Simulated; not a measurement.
# V_H in AlH₃: formation energy and charge states

An H vacancy (V_H) in AlH₃ (R3̄c), in a supercell of 64 atoms, by r²SCAN. Formation energies are given with chemical potentials of the pure elements. For H this is the H-rich limit, where the defect costs the most; under Al-rich conditions every energy is 0.09 eV lower. The solid line is the lowest formation energy, dotted lines continue each charge state, and the slope is the charge.

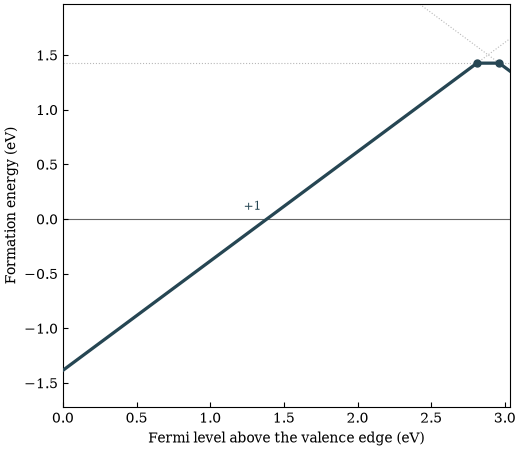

As the Fermi level rises through the gap, the lowest state goes +1 → 0 → −1. The transition levels are ε(+1/0) = 2.81 eV and ε(0/−1) = 2.96 eV, counted from the valence edge. ε(0/−1) lies so close to a band edge that a cell of 64 atoms can't tell it from a shallow level. The formation energy is negative below about 1.4 eV; the crystal would take up the defect until the Fermi level leaves that range.

| charge state | formation energy at the valence edge (eV) | at the conduction edge (eV) |
| --- | --- | --- |
| +1 | −1.38 | 1.65 |
| 0 | 1.43 | 1.43 |
| −1 | 4.39 | 1.36 |

Charge states from +1 to −1 were run. Charged states carry corrections for the periodic images and the potential's zero, of up to 0.21 eV. The gap is 3.03 eV in r²SCAN, as a rule still less than the measured one. Whether AlH₃ takes this structure at room conditions isn't tested here.

Values given without a source come from calculations.

Measured cost of this study's runs, whether or not they are used above, all on 2 threads of Arm Neoverse V2, shared host:

| run | level | formula | atoms | charge | k-mesh | cutoff | wall time |
| --- | --- | --- | --- | --- | --- | --- | --- |
| cell relaxation | r2SCAN | AlH3 | 8 | 0 | 8×8×8 | 500 eV | 15 s |
| relaxation of atoms | r2SCAN | Al16H47 | 63 | -1 | 1×1×1 | 500 eV | 63 s |
| relaxation of atoms | r2SCAN, spin-polarised | Al16H47 | 63 | 0 | 1×1×1 | 500 eV | 90 s |
| relaxation of atoms | r2SCAN | Al16H47 | 63 | +1 | 1×1×1 | 500 eV | 39 s |
| relaxation of atoms and bands | r2SCAN | AlH3 | 8 | 0 | 2×2×2 | 500 eV | 7.9 s |
| SCF, from a saved state | r2SCAN | Al16H47 | 63 | -1 | 2×2×2 | 500 eV | 44 s |
| SCF and fields at the nuclei, from a saved state | r2SCAN, spin-polarised | Al16H47 | 63 | 0 | 2×2×2 | 500 eV | 2.3 min |
| SCF, from a saved state | r2SCAN | Al16H47 | 63 | +1 | 2×2×2 | 500 eV | 45 s |
| SCF and bands | r2SCAN | AlH3 | 8 | 0 | 4×4×4 | 500 eV | 7.5 s |
| place-levels (post-processing) | r2SCAN | Al16H47 | 63 | 0 | – | – | 0.16 s |

Each time is that of one step. Some steps read the files of earlier runs, which need not all be listed here.
